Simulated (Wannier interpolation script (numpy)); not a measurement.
# Spin Hall conductivity of AgPt

AgPt (space group P6̄m2, No. 187), a = 2.783 Å and c = 4.795 Å. The run is a PBE calculation with spin–orbit coupling in the unnamed code; Wannier functions (6 × 6 × 3 k-points) carry it to the 102 × 102 × 51 points of the sum, with Fermi occupations at 300 K. The component σ^z_xy gives the flow along x of spin along z when the field points along y; the unit is (ħ/e) S/cm, and numbers given in ħ/2e are twice as large. Here x lies along a and z along c.

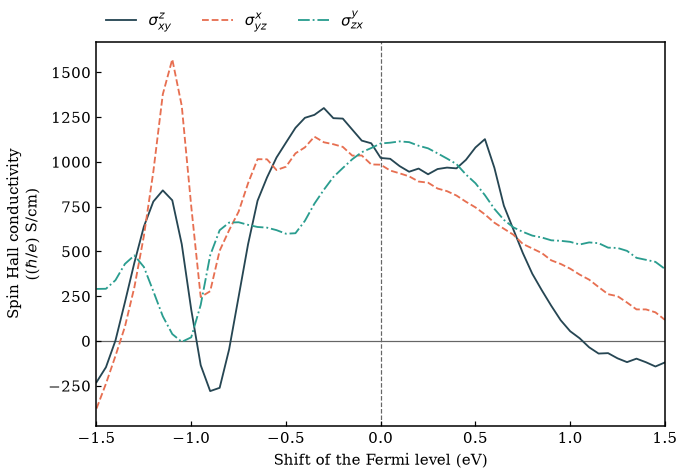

At the Fermi level the component σ^z_xy is 1020 (ħ/e) S/cm. Within 0.1 eV to either side it lies between 976 and 1120 (ħ/e) S/cm. σ^z_xy lies farthest from zero at −0.30 eV, with 1300 (ħ/e) S/cm. Quantum ESPRESSO, with its own potentials, gives 1020 (ħ/e) S/cm for the same cell (σ^z_xy). Small kinks in the curve can come from the finite mesh. The other components shown are σ^x_yz = 984 and σ^y_zx = 1100 (ħ/e) S/cm at the Fermi level. Shifting the Fermi level leaves the bands as they are, which real doping does only roughly. Impurity scattering (skew scattering, side jump) isn't included. The run says nothing on whether this crystal structure is the stable one.

Measured cost: 94 s on 4 threads of Arm Neoverse V1, shared host (Wannier interpolation script, sums over meshes up to 102×102×51, PBE, spin-orbit, AgPt, 2 atoms, k-mesh 6×6×3, cutoff 420 eV). The earlier runs whose files it reads are not counted.
